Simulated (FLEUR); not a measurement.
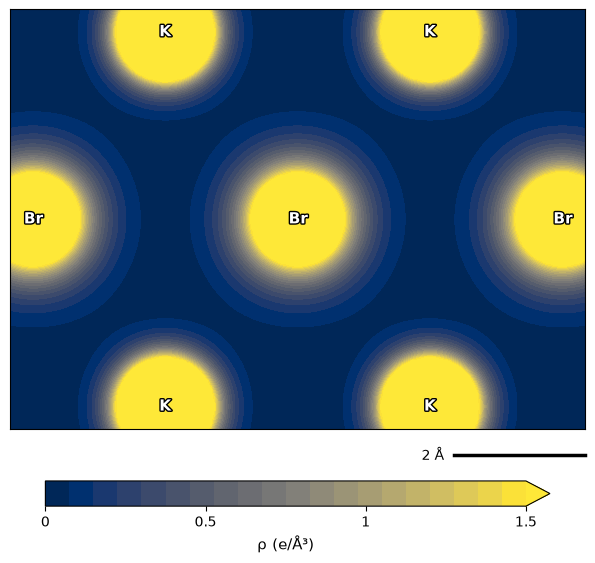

Figure 1: KBr. Total electron density on the (011̄) plane of the conventional cell.

Space group Pm-3m; a structure from a database of computed crystals, not necessarily the ambient phase; spin-polarised.

Level of theory: FLEUR MaX-R8.1 (later development tree), Kohn-Sham DFT of a periodic cell, PBEsol, all-electron.

```cif
data_structure
_symmetry_space_group_name_H-M 'P 1'
_symmetry_Int_Tables_number 1
_cell_length_a 4.0435
_cell_length_b 4.0435
_cell_length_c 4.0435
_cell_angle_alpha 90.000
_cell_angle_beta 90.000
_cell_angle_gamma 90.000
_cell_volume 66.11
loop_
_atom_site_label
_atom_site_type_symbol
_atom_site_fract_x
_atom_site_fract_y
_atom_site_fract_z
_atom_site_occupancy
Br1 Br 0.50000 0.50000 0.50000 1
K1 K 0.00000 0.00000 0.00000 1
```

### What do the fields say about this system?

- The section cuts through Br and K sites.
- K–Br (3.50 Å): the density is about 0.06 e/Å³ at the midpoint, with its minimum of 0.05 e/Å³ about 1.6 Å from K.
- Between the atoms the lowest density in this plane is 0.01 e/Å³.

### Does the calculation give a band gap?

It is gapped, with a Kohn–Sham gap of 3.7 eV on the k-point mesh (the band edges may lie off the mesh, which would make the gap smaller).

Cost: the FLEUR run behind this (2 atoms in its input) needed 2.9 min of wall time on one thread of Arm Neoverse V1. Command: `inpgen -f crystal.txt -profile moderate; fleur_MPI; fleur_MPI (dos)`. The host was shared, so the time is rough.
